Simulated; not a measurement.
# Charge state −1 of H_i (antibonding, by N) in GaN (F-43m)

Wanted: the geometry of H_i (antibonding, by N) at charge −1 in GaN (F-43m), and the states that it brings. We take a cell of 54 host atoms with 1 H put in.

Main program and level: unnamed code; plane-wave PAW DFT, r2SCAN; relaxation and single points of a defect supercell at fixed charge in a uniform background.

**1. The starting structure**

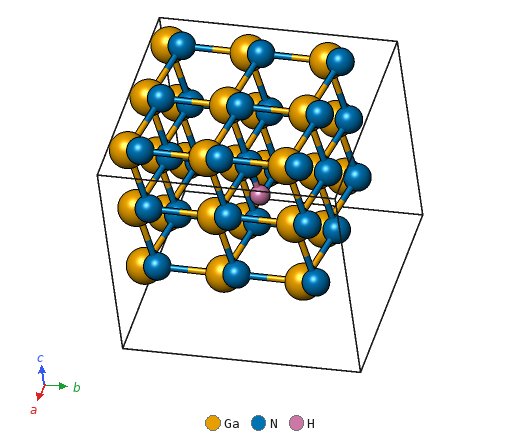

The starting structure, seen slightly off an axis (gallium orange, nitrogen blue, hydrogen pink).

The cell holds 55 atoms: 27 Ga, 27 N and 1 H. Its edges and angles: a = 9.399 Å, b = 9.399 Å, c = 9.399 Å, α = 60.0°, β = 60.0°, γ = 60.0°. It derives from GaN (space group F-43m). Nearest the centre at fractional (0.461, 0.461, 0.285): H55 at 0.00 Å, N28 at 1.01 Å, Ga27 at 1.85 Å, Ga33 at 1.85 Å, Ga45 at 1.85 Å, N26 at 2.38 Å, N44 at 2.38 Å, N32 at 2.38 Å. The cell carries charge −1.

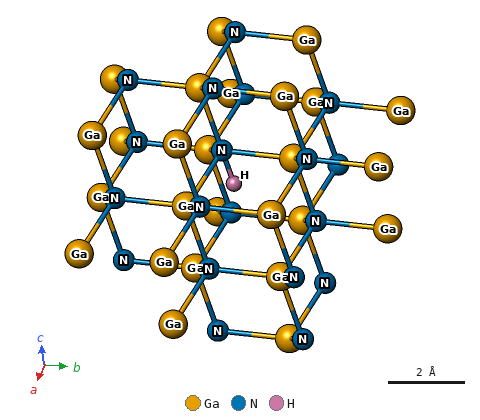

The atoms within 5 Å of the centre.

Coordinates:

```xyz
55
Lattice="0.0000 6.6461 6.6461 6.6461 0.0000 6.6461 6.6461 6.6461 0.0000" Properties=species:S:1:pos:R:3 pbc="T T T"
Ga    0.0000    0.0000    0.0000
N     1.1077    1.1077    1.1077
Ga    2.2154    2.2154    0.0000
N     3.3230    3.3230    1.1077
Ga    4.4307    4.4307    0.0000
N     5.5384    5.5384    1.1077
Ga    2.2154    0.0000    2.2154
N     3.3230    1.1077    3.3230
Ga    4.4307    2.2154    2.2154
N     5.5384    3.3230    3.3230
Ga    6.6461    4.4307    2.2154
N     7.7538    5.5384    3.3230
Ga    4.4307    0.0000    4.4307
N     5.5384    1.1077    5.5384
Ga    6.6461    2.2154    4.4307
N     7.7538    3.3230    5.5384
Ga    8.8614    4.4307    4.4307
N     9.9691    5.5384    5.5384
Ga    0.0000    2.2154    2.2154
N     1.1077    3.3230    3.3230
Ga    2.2154    4.4307    2.2154
N     3.3230    5.5384    3.3230
Ga    4.4307    6.6461    2.2154
N     5.5384    7.7538    3.3230
Ga    2.2154    2.2154    4.4307
N     3.3230    3.3230    5.5384
Ga    4.4307    4.4307    4.4307
N     5.5384    5.5384    5.5384
Ga    6.6461    6.6461    4.4307
N     7.7538    7.7538    5.5384
Ga    4.4307    2.2154    6.6461
N     5.5384    3.3230    7.7538
Ga    6.6461    4.4307    6.6461
N     7.7538    5.5384    7.7538
Ga    8.8614    6.6461    6.6461
N     9.9691    7.7538    7.7538
Ga    0.0000    4.4307    4.4307
N     1.1077    5.5384    5.5384
Ga    2.2154    6.6461    4.4307
N     3.3230    7.7538    5.5384
Ga    4.4307    8.8614    4.4307
N     5.5384    9.9691    5.5384
Ga    2.2154    4.4307    6.6461
N     3.3230    5.5384    7.7538
Ga    4.4307    6.6461    6.6461
N     5.5384    7.7538    7.7538
Ga    6.6461    8.8614    6.6461
N     7.7538    9.9691    7.7538
Ga    4.4307    4.4307    8.8614
N     5.5384    5.5384    9.9691
Ga    6.6461    6.6461    8.8614
N     7.7538    7.7538    9.9691
Ga    8.8614    8.8614    8.8614
N     9.9691    9.9691    9.9691
H     4.9529    4.9529    6.1239
```

Known beforehand: the electronic dielectric constant, 6.00, and the static one, 10.56, computed on the host (DFPT, PBEsol, on the r2SCAN cell), and a cell off the functional's own equilibrium shifts the ionic part.

The relaxed host is scaled by −1.5 % along all axes; the dielectric constants are those of the unstrained host.

The cell's shortest repeat is 9.4 Å.

**2. Relaxation, r2SCAN**

Random displacements of about 0.05 Å break the site symmetry at the start, so that the relaxation can reach a distorted minimum if there is one. Forces are taken on a 2×2×2 shifted mesh. The cell holds 1 electron more than the neutral one, with a uniform background that keeps it neutral on the whole.

The input, qm1.relax/input.yaml:

```yaml
crystal:
  lattice:
    - [0.0, 6.64608147, 6.64608147]
    - [6.64608147, 0.0, 6.64608147]
    - [6.64608147, 6.64608147, 0.0]
  atoms:
    - { symbol: Ga, position: [0.0, 0.0, 0.0] }
    - { symbol: "N", position: [0.08333333, 0.08333333, 0.08333333] }
    - { symbol: Ga, position: [0.0, 0.0, 0.33333333] }
    - { symbol: "N", position: [0.08333333, 0.08333333, 0.41666667] }
    - { symbol: Ga, position: [0.0, 0.0, 0.66666667] }
    - { symbol: "N", position: [0.08333333, 0.08333333, 0.75] }
    - { symbol: Ga, position: [0.0, 0.33333333, 0.0] }
    - { symbol: "N", position: [0.08333333, 0.41666667, 0.08333333] }
    - { symbol: Ga, position: [0.0, 0.33333333, 0.33333333] }
    - { symbol: "N", position: [0.08333333, 0.41666667, 0.41666667] }
    - { symbol: Ga, position: [0.0, 0.33333333, 0.66666667] }
    - { symbol: "N", position: [0.08333333, 0.41666667, 0.75] }
    - { symbol: Ga, position: [0.0, 0.66666667, 0.0] }
    - { symbol: "N", position: [0.08333333, 0.75, 0.08333333] }
    - { symbol: Ga, position: [0.0, 0.66666667, 0.33333333] }
    - { symbol: "N", position: [0.08333333, 0.75, 0.41666667] }
    - { symbol: Ga, position: [0.0, 0.66666667, 0.66666667] }
    - { symbol: "N", position: [0.08333333, 0.75, 0.75] }
    - { symbol: Ga, position: [0.33333333, 0.0, 0.0] }
    - { symbol: "N", position: [0.41666667, 0.08333333, 0.08333333] }
    - { symbol: Ga, position: [0.33333333, 0.0, 0.33333333] }
    - { symbol: "N", position: [0.41666667, 0.08333333, 0.41666667] }
    - { symbol: Ga, position: [0.33333333, 0.0, 0.66666667] }
    - { symbol: "N", position: [0.41666667, 0.08333333, 0.75] }
    - { symbol: Ga, position: [0.33333333, 0.33333333, 0.0] }
    - { symbol: "N", position: [0.41666667, 0.41666667, 0.08333333] }
    - { symbol: Ga, position: [0.33333333, 0.33333333, 0.33333333] }
    - { symbol: "N", position: [0.41666667, 0.41666667, 0.41666667] }
    - { symbol: Ga, position: [0.33333333, 0.33333333, 0.66666667] }
    - { symbol: "N", position: [0.41666667, 0.41666667, 0.75] }
    - { symbol: Ga, position: [0.33333333, 0.66666667, 0.0] }
    - { symbol: "N", position: [0.41666667, 0.75, 0.08333333] }
    - { symbol: Ga, position: [0.33333333, 0.66666667, 0.33333333] }
    - { symbol: "N", position: [0.41666667, 0.75, 0.41666667] }
    - { symbol: Ga, position: [0.33333333, 0.66666667, 0.66666667] }
    - { symbol: "N", position: [0.41666667, 0.75, 0.75] }
    - { symbol: Ga, position: [0.66666667, 0.0, 0.0] }
    - { symbol: "N", position: [0.75, 0.08333333, 0.08333333] }
    - { symbol: Ga, position: [0.66666667, 0.0, 0.33333333] }
    - { symbol: "N", position: [0.75, 0.08333333, 0.41666667] }
    - { symbol: Ga, position: [0.66666667, 0.0, 0.66666667] }
    - { symbol: "N", position: [0.75, 0.08333333, 0.75] }
    - { symbol: Ga, position: [0.66666667, 0.33333333, 0.0] }
    - { symbol: "N", position: [0.75, 0.41666667, 0.08333333] }
    - { symbol: Ga, position: [0.66666667, 0.33333333, 0.33333333] }
    - { symbol: "N", position: [0.75, 0.41666667, 0.41666667] }
    - { symbol: Ga, position: [0.66666667, 0.33333333, 0.66666667] }
    - { symbol: "N", position: [0.75, 0.41666667, 0.75] }
    - { symbol: Ga, position: [0.66666667, 0.66666667, 0.0] }
    - { symbol: "N", position: [0.75, 0.75, 0.08333333] }
    - { symbol: Ga, position: [0.66666667, 0.66666667, 0.33333333] }
    - { symbol: "N", position: [0.75, 0.75, 0.41666667] }
    - { symbol: Ga, position: [0.66666667, 0.66666667, 0.66666667] }
    - { symbol: "N", position: [0.75, 0.75, 0.75] }
    - { symbol: H, position: [0.460716, 0.460716, 0.284518] }
  host:
    repeats: [3, 3, 3]
    atoms:
      - { symbol: Ga, position: [0.0, 0.0, 0.0] }
      - { symbol: "N", position: [0.25, 0.25, 0.25] }
total_charge: -1
basis:
  ecutwfc: 500
  xc_grid: 2
hamiltonian:
  xc: r2scan
  pseudopotentials: { kind: paw, paw: { folder: soft_1 } }
kpoints:
  mp_grid: { grid: [2, 2, 2], shift: [0.5, 0.5, 0.5] }
scf:
  occupations: { method: fixed }
  max_iter: 100
output:
  forces: true
  charged_corrections:
    epsilon: 6.0
    static_epsilon: 10.56
    defect_position: [0.460716, 0.460716, 0.284518]
relax:
  f_tol: 0.02
  max_steps: 80
  random_displacement: { amplitude: 0.05, seed: 7828 }
checkpoint:
  write: "../qm1.relax.run"
  compress: false
  write_wavefunctions: true
  write_every: 100000
```

Run with:

```bash
$ dft run input.yaml --threads 4 --pin off --max-ram 7536MiB --backend cpu --events-out ev --progress --plain --runs-dir out
```

Numbers of over 12 decimals in the logs are rounded to 6 here.

Output:

```text
[... repeated set-up lines and file paths are left out, and long positions are rounded to six places ...]
Engine: dft, aarch64-unknown-linux-gnu
Pseudopotentials: kind: paw
Pseudopotential: Ga, paw, valence charge 13, recommended cutoff 500 eV (meta_gga), soft_1/Ga.paw
Pseudopotential: N, paw, valence charge 5, recommended cutoff 500 eV (meta_gga), soft_1/N.paw
Pseudopotential: H, paw, valence charge 1, recommended cutoff 500 eV (meta_gga), soft_1/H.paw
Functional definition: r2SCAN
  parameter k0 = 0.174
  parameter k1 = 0.065
  parameter a1 = 4.9479
  exchange = r2scan_x(k0 = k0, k1 = k1, a1 = a1)
  correlation = r2scan_c
Crystal: 55 atoms, lattice volume = 587.120 Å³
Basis set: ecut = 500 eV, 15009 PW (Γ), exchange–correlation on 144×144×144 points (8 copies of the dense FFT grid, shifted against one another)
Bands: 299, of which v1, the nominal top of the filled ones, is band 244 counted from 1 (243 counted from 0)
Symmetry: 1 space group operations
k-points: 4 of 8 (time reversal used)
Non-local potential: Ga, projectors of the file, l = 0: 2, l = 1: 2, l = 2: 3, l = 3: 1
Non-local potential: N, projectors of the file, l = 0: 2, l = 1: 2, l = 2: 1
Non-local potential: H, projectors of the file, l = 0: 2, l = 1: 1
PAW form: soft (Blöchl's): semilocal exchange-correlation on the pseudo side does not see the compensation charge
PAW frozen core: Ga, regenerated for the run's functional (the file was generated under x = pbe(κ = 0.804, μ = 0.219515), c = pbe(β = 0.066725))
PAW frozen core: N, regenerated for the run's functional (the file was generated under x = pbe(κ = 0.804, μ = 0.219515), c = pbe(β = 0.066725))
PAW one-centre angular grid: Ga, 590 points (default); XC on 160 Gauss nodes
PAW one-centre angular grid: N, 302 points (default); XC on 160 Gauss nodes
PAW one-centre angular grid: H, 302 points (default); XC on 160 Gauss nodes
Initial density: superposition of atomic densities (chi_scale 0.1, normalization cell, long waves kept (reshape's long-wave potential 0.04 eV rms))
Initial wavefunctions: pseudopotential atomic-orbital guess
Functional: x = r2scan, c = r2scan; τ floored in thin density (d = 2e-4 eV/Å³)
SCF iter   1: F=—  HF=-112769.759348 eV  |F-HF|=—  |Δ(HF+E_count)|=         —  Δρ=1.16e-1  dr2=6.98e1  dr2_τ=9.11e0  ethr=3.10e-3  ⟨swp⟩=4.2  Hψ=3159  notcnv=0  defer=206
preconditioner: auto → Resta (q_TF=auto, 2.645 Å⁻¹)  ε∞=4.5  [insulator: Δε(μ)=0.577 eV  Ē_g=18.067 eV  n_scr=168 (ndim 8)  ℏωp=33.9 eV  f_vac=0.000  ε∞_Penn≈4.5]
SCF iter   2: F=—  HF=-112755.661341 eV  |F-HF|=—  |Δ(HF+E_count)|=    1.41e1  Δρ=5.10e-2  dr2=8.85e0  dr2_τ=1.08e0  ethr=3.10e-3  ⟨swp⟩=3.0  Hψ=2312  notcnv=0  defer=210
SCF iter   3: F=—  HF=-112757.012768 eV  |F-HF|=—  |Δ(HF+E_count)|=    1.35e0  Δρ=1.86e-2  dr2=1.38e0  dr2_τ=8.80e-2  ethr=1.81e-3  ⟨swp⟩=2.0  Hψ=1984  notcnv=0  defer=210
SCF iter   4: F=—  HF=-112757.024825 eV  |F-HF|=—  |Δ(HF+E_count)|=   1.21e-2  Δρ=3.49e-3  dr2=6.76e-2  dr2_τ=7.26e-3  ethr=2.84e-4  ⟨swp⟩=2.0  Hψ=1328  notcnv=0  defer=211
SCF iter   5: F=—  HF=-112757.027140 eV  |F-HF|=—  |Δ(HF+E_count)|=   2.32e-3  Δρ=2.27e-3  dr2=1.48e-2  dr2_τ=6.16e-4  ethr=1.39e-5  ⟨swp⟩=3.0  Hψ=2318  notcnv=0  defer=212
SCF iter   6: F=—  HF=-112757.029226 eV  |F-HF|=—  |Δ(HF+E_count)|=   2.09e-3  Δρ=7.89e-4  dr2=3.59e-3  dr2_τ=1.96e-4  ethr=3.03e-6  ⟨swp⟩=2.0  Hψ=1982  notcnv=0  defer=212
SCF iter   7: F=—  HF=-112757.029153 eV  |F-HF|=—  |Δ(HF+E_count)|=   7.38e-5  Δρ=2.10e-4  dr2=2.70e-4  dr2_τ=1.72e-5  ethr=7.35e-7  ⟨swp⟩=2.2  Hψ=2181  notcnv=0  defer=212
SCF iter   8: F=-112757.029166 eV  HF=-112757.029157 eV  |F-HF|=9.50e-6  |Δ(HF+E_count)|=   3.94e-6  Δρ=4.61e-5  dr2=7.80e-6  dr2_τ=4.88e-7  ethr=2.05e-9  ⟨swp⟩=3.0  Hψ=4865  notcnv=0
SCF 1 converged in 8 iterations: F = -112757.029166 eV  dr2 = 7.80e-6
  greatest PAW one-centre occupation: 0.995 electrons in one spin orbital (limit 2), on the Ga atom at site 32 (counted from 0), in its partial waves of l = 2
relax step   1: F+E_penalty+E_count = -112757.02916609 eV  Δ(F+E_penalty+E_count) = +0.000e0 eV  max|allowed force component| = 4.385e0 eV/Å  Δτ_max = 0.0000 Å  (8 SCF iters, dr2 threshold 1.00e-5 eV, accepted)
[... the SCF cycles and remarks between the steps are left out from here to the last step ...]
relax step   2: F+E_penalty+E_count = -112758.85417039 eV  Δ(F+E_penalty+E_count) = -1.825e0 eV  max|allowed force component| = 2.152e0 eV/Å  Δτ_max = 0.1008 Å  (6 SCF iters, dr2 threshold 1.00e-4 eV, accepted)
relax step   3: F+E_penalty+E_count = -112759.45938904 eV  Δ(F+E_penalty+E_count) = -6.052e-1 eV  max|allowed force component| = 3.355e-1 eV/Å  Δτ_max = 0.1374 Å  (6 SCF iters, dr2 threshold 1.00e-4 eV, accepted)
relax step   4: F+E_penalty+E_count = -112759.50024513 eV  Δ(F+E_penalty+E_count) = -4.086e-2 eV  max|allowed force component| = 4.622e-1 eV/Å  Δτ_max = 0.1050 Å  (6 SCF iters, dr2 threshold 7.04e-6 eV, accepted)
relax step   5: F+E_penalty+E_count = -112759.63983196 eV  Δ(F+E_penalty+E_count) = -1.396e-1 eV  max|allowed force component| = 1.397e0 eV/Å  Δτ_max = 0.1957 Å  (7 SCF iters, dr2 threshold 1.33e-5 eV, accepted)
relax step   6: F+E_penalty+E_count = -112759.82793648 eV  Δ(F+E_penalty+E_count) = -1.881e-1 eV  max|allowed force component| = 1.839e0 eV/Å  Δτ_max = 0.1984 Å  (6 SCF iters, dr2 threshold 1.00e-4 eV, accepted)
relax step   7: F+E_penalty+E_count = -112760.06042136 eV  Δ(F+E_penalty+E_count) = -2.325e-1 eV  max|allowed force component| = 1.254e0 eV/Å  Δτ_max = 0.1949 Å  (6 SCF iters, dr2 threshold 1.00e-4 eV, accepted)
relax step   8: F+E_penalty+E_count = -112760.12572670 eV  Δ(F+E_penalty+E_count) = -6.531e-2 eV  max|allowed force component| = 2.510e-1 eV/Å  Δτ_max = 0.0645 Å  (5 SCF iters, dr2 threshold 1.00e-4 eV, accepted)
relax step   9: F+E_penalty+E_count = -112760.13797196 eV  Δ(F+E_penalty+E_count) = -1.225e-2 eV  max|allowed force component| = 7.422e-2 eV/Å  Δτ_max = 0.0205 Å  (6 SCF iters, dr2 threshold 3.94e-6 eV, accepted)
relax step  10: F+E_penalty+E_count = -112760.13983567 eV  Δ(F+E_penalty+E_count) = -1.864e-3 eV  max|allowed force component| = 4.927e-2 eV/Å  Δτ_max = 0.0216 Å  (7 SCF iters, accepted)
SCF iter   1: F=—  HF=-112760.139639 eV  |F-HF|=—  |Δ(HF+E_count)|=         —  Δρ=5.37e-4  dr2=6.81e-4  dr2_τ=1.64e-3  ethr=1.85e-6  ⟨swp⟩=5.0  Hψ=2704  notcnv=0  defer=212
SCF iter   2: F=—  HF=-112760.140526 eV  |F-HF|=—  |Δ(HF+E_count)|=   8.88e-4  Δρ=2.81e-4  dr2=1.59e-4  dr2_τ=3.21e-6  ethr=1.39e-7  ⟨swp⟩=2.0  Hψ=2281  notcnv=0  defer=212
SCF iter   3: F=—  HF=-112760.140548 eV  |F-HF|=—  |Δ(HF+E_count)|=   2.14e-5  Δρ=5.11e-5  dr2=1.29e-5  dr2_τ=1.27e-6  ethr=3.25e-8  ⟨swp⟩=2.0  Hψ=1969  notcnv=0  defer=203
SCF iter   4: F=—  HF=-112760.140522 eV  |F-HF|=—  |Δ(HF+E_count)|=   2.61e-5  Δρ=2.08e-5  dr2=2.12e-6  dr2_τ=3.70e-7  ethr=2.64e-9  ⟨swp⟩=2.0  Hψ=1969  notcnv=0  defer=203
SCF iter   5: F=—  HF=-112760.140522 eV  |F-HF|=—  |Δ(HF+E_count)|=   1.92e-7  Δρ=8.08e-6  dr2=2.85e-7  dr2_τ=1.66e-8  ethr=4.35e-10  ⟨swp⟩=2.0  Hψ=1969  notcnv=0  defer=203
SCF iter   6: F=-112760.140522 eV  HF=-112760.140522 eV  |F-HF|=4.52e-8  |Δ(HF+E_count)|=   7.07e-8  Δρ=2.30e-6  dr2=2.94e-8  dr2_τ=2.53e-9  ethr=2.05e-11  ⟨swp⟩=4.0  Hψ=4140  notcnv=0
SCF 11 converged in 6 iterations: F = -112760.140522 eV  dr2 = 2.94e-8
relax step  11: F+E_penalty+E_count = -112760.14052172 eV  Δ(F+E_penalty+E_count) = -6.860e-4 eV  max|allowed force component| = 5.470e-3 eV/Å  Δτ_max = 0.0091 Å  (6 SCF iters, accepted)
NSCF: frozen V_eff on 4 k-points
the band table was solved once a step of the walk had ended and its energy, with any forces and stress, was formed, with the checks that follow a solve (4732 applications of the Hamiltonian). They found nothing against the state; [...]
iter 1 solved again at ethr=6.06e-12 eV; its pass at ethr=3.10e-3 eV (dr2=2.96e-8 eV) is discarded
SCF iter   1: F=—  HF=-112760.140522 eV  |F-HF|=—  |Δ(HF+E_count)|=         —  Δρ=2.30e-6  dr2=2.94e-8  dr2_τ=2.52e-9  ethr=6.06e-12  ⟨swp⟩=1.0  Hψ=3320  notcnv=0
SCF iter   2: F=-112760.140522 eV  HF=-112760.140522 eV  |F-HF|=2.34e-9  |Δ(HF+E_count)|=   1.26e-8  Δρ=1.31e-6  dr2=7.43e-9  dr2_τ=4.02e-10  ethr=6.03e-12  ⟨swp⟩=4.0  Hψ=3366  notcnv=0
SCF 12 converged in 2 iterations: F = -112760.140522 eV  dr2 = 7.43e-9
NSCF: frozen V_eff on 4 k-points
the band table was solved once a step of the walk had ended and its energy, with any forces and stress, was formed, with the checks that follow a solve (3567 applications of the Hamiltonian). They found nothing against the state; [...]
SCF converged after 2 iterations
Free energy (F): -112760.140522 eV
Harris-Foulkes:  -112760.140522 eV  (|F-HF|=2.34e-9)
Internal energy: -112760.140522 eV  (E = F + TS)
E sigma→0 (E₀):  -112760.140522 eV
Fermi energy:    12.935333 eV
--- Per-component energies (eV) ---
  E_band       = -81.603266
  E_kinetic    = 6591.615452
  E_local      = -37135.224634  (includes V_loc(G=0)·N_el)
  E_nonlocal   = -1429.917683
  E_hartree    = 23860.775174
  E_xc         = -3172.398965
  E_vxc        = -3843.251387  (∫ρ·V_xc dr)
  E_paw        = -57814.842513  (= ΣΔE_a)
  E_vpaw       = -12195.660669  (= ΣTr[D̂ρ^β])
  E_aug_tail   = 0.000237  (compensation charges beyond the density's cutoff)
  E_vtau       = 209.286851  (kinetic-family band-sum trace: ∫τ·v_τ [+ j·A + Jᵃ·Aᵃ] dr)
  E_ewald      = -43641.716577
  E_core_change = -18.431014  (= ΣΔE_core)
  E_smearing   = -0.000000  (= −TS)
  E_closure    = 0.000000  (closes the sum)
  E_deformation_potential = -18.978570  (in the stress; not in F)
  Σ components = -112760.140522   (vs F -112760.140522, Δ=0.00e0)
--- Forces (eV/Å), atoms counted from 1 ---
  atom   1  Ga     0.00080805     0.00097414     0.00032830
  atom   2  N     -0.00016320     0.00112302    -0.00120141
  [... 23 atoms left out ...]
  atom  26  N     -0.00287370    -0.00213763     0.00044704
  atom  27  Ga     0.00450457     0.00234577     0.00381605
  atom  28  N     -0.00544063    -0.00316974     0.00159915
  [... 2 atoms left out ...]
  atom  31  Ga     0.00166097     0.00043742    -0.00096893
  atom  32  N      0.00207593    -0.00211658     0.00134367
  atom  33  Ga    -0.00406542     0.00133367    -0.00211065
  [... 9 atoms left out ...]
  atom  43  Ga     0.00348794     0.00060692     0.00016476
  atom  44  N     -0.00229706    -0.00178689     0.00161319
  atom  45  Ga     0.00274536    -0.00307030    -0.00082652
  [... 9 atoms left out ...]
  atom  55  H      0.00353512     0.00381415    -0.00279749
  max |Σ_I F_I| component: 2.79e-4 eV/Å
--- Charged-cell corrections in eV (Makov–Payne, q = -1.000 e, ε = 10.560) ---
  F (periodic)     = -112760.140522  (uncorrected; the corrections below are reported, never added to it)
  E_corr1          = +0.235174  (monopole, q²α_M/2εL)
  F Makov-Payne    = -112759.905348  (F + E_corr1; no measured alignment; for a localised charge, not one spread in a band: unchecked)
  no potential alignment in this run, which stands beside a crystal: run the host's input off dft write-host-input, and read the two finished runs by dft place-levels (neither reads a slab, a wire or a sheet, whose cell leaves a vacuum)
--- Band table (eV) ---
  k-point 0: bands = ["-7.4945", "-6.8196", "-6.3960", "-6.2321", [... 291 left out ...] "20.0668", "20.5781", "20.6422", "20.7827"]
  k-point 1: bands = ["-7.4679", "-6.6855", "-6.5399", "-6.3930", [... 291 left out ...] "19.8944", "20.1083", "20.1580", "20.3357"]
  [... further k-points left out ...]
--- Relaxed structure (11 steps of the walk, 11 accepted, 0 SCFs on fresh bases) ---
  F+E_penalty+E_count = -112760.14052172 eV   max|allowed force component| = 5.470e-3 eV/Å
  atoms:
    - { symbol: Ga, position: [-0.001070, -0.001030, 0.005259] }
    - { symbol: N, position: [0.080829, 0.080899, 0.090990] }
    [... 23 atoms left out ...]
    - { symbol: N, position: [0.414029, 0.414052, 0.081464] }
    - { symbol: Ga, position: [0.328399, 0.328440, 0.339097] }
    - { symbol: N, position: [0.452151, 0.452332, 0.310004] }
    [... 2 atoms left out ...]
    - { symbol: Ga, position: [0.331975, 0.666769, 0.001546] }
    - { symbol: N, position: [0.413965, 0.757513, 0.081549] }
    - { symbol: Ga, position: [0.328435, 0.670833, 0.339255] }
    [... 9 atoms left out ...]
    - { symbol: Ga, position: [0.666754, 0.331984, 0.001564] }
    - { symbol: N, position: [0.757463, 0.413963, 0.081618] }
    - { symbol: Ga, position: [0.670597, 0.328498, 0.339395] }
    [... 9 atoms left out ...]
    - { symbol: H, position: [0.495743, 0.495941, 0.179081] }
```

Run time: 9.7 min. Hardware: 4 threads of Arm Neoverse V1, shared host; peak memory 5.1 GiB; 38 min of CPU time.

(Part 1 of 2 ends here.)

[Logs are printed without paths, hosts, clocks, repeated set-up lines and the standing remarks that a program may print on its own settings, such as how far it seeks lower states.]

[Hosts, paths, dates, database ids (printed as entryN), source tags and the programs' standing remarks are cut or masked in the printed files.]

[A defect's name tells the site on which it was built; relaxed atoms can leave that site.]

[For some hosts the program warned that the k-mesh of the response run may be too coarse for force constants and the static dielectric constant; such warnings are not shown here.]
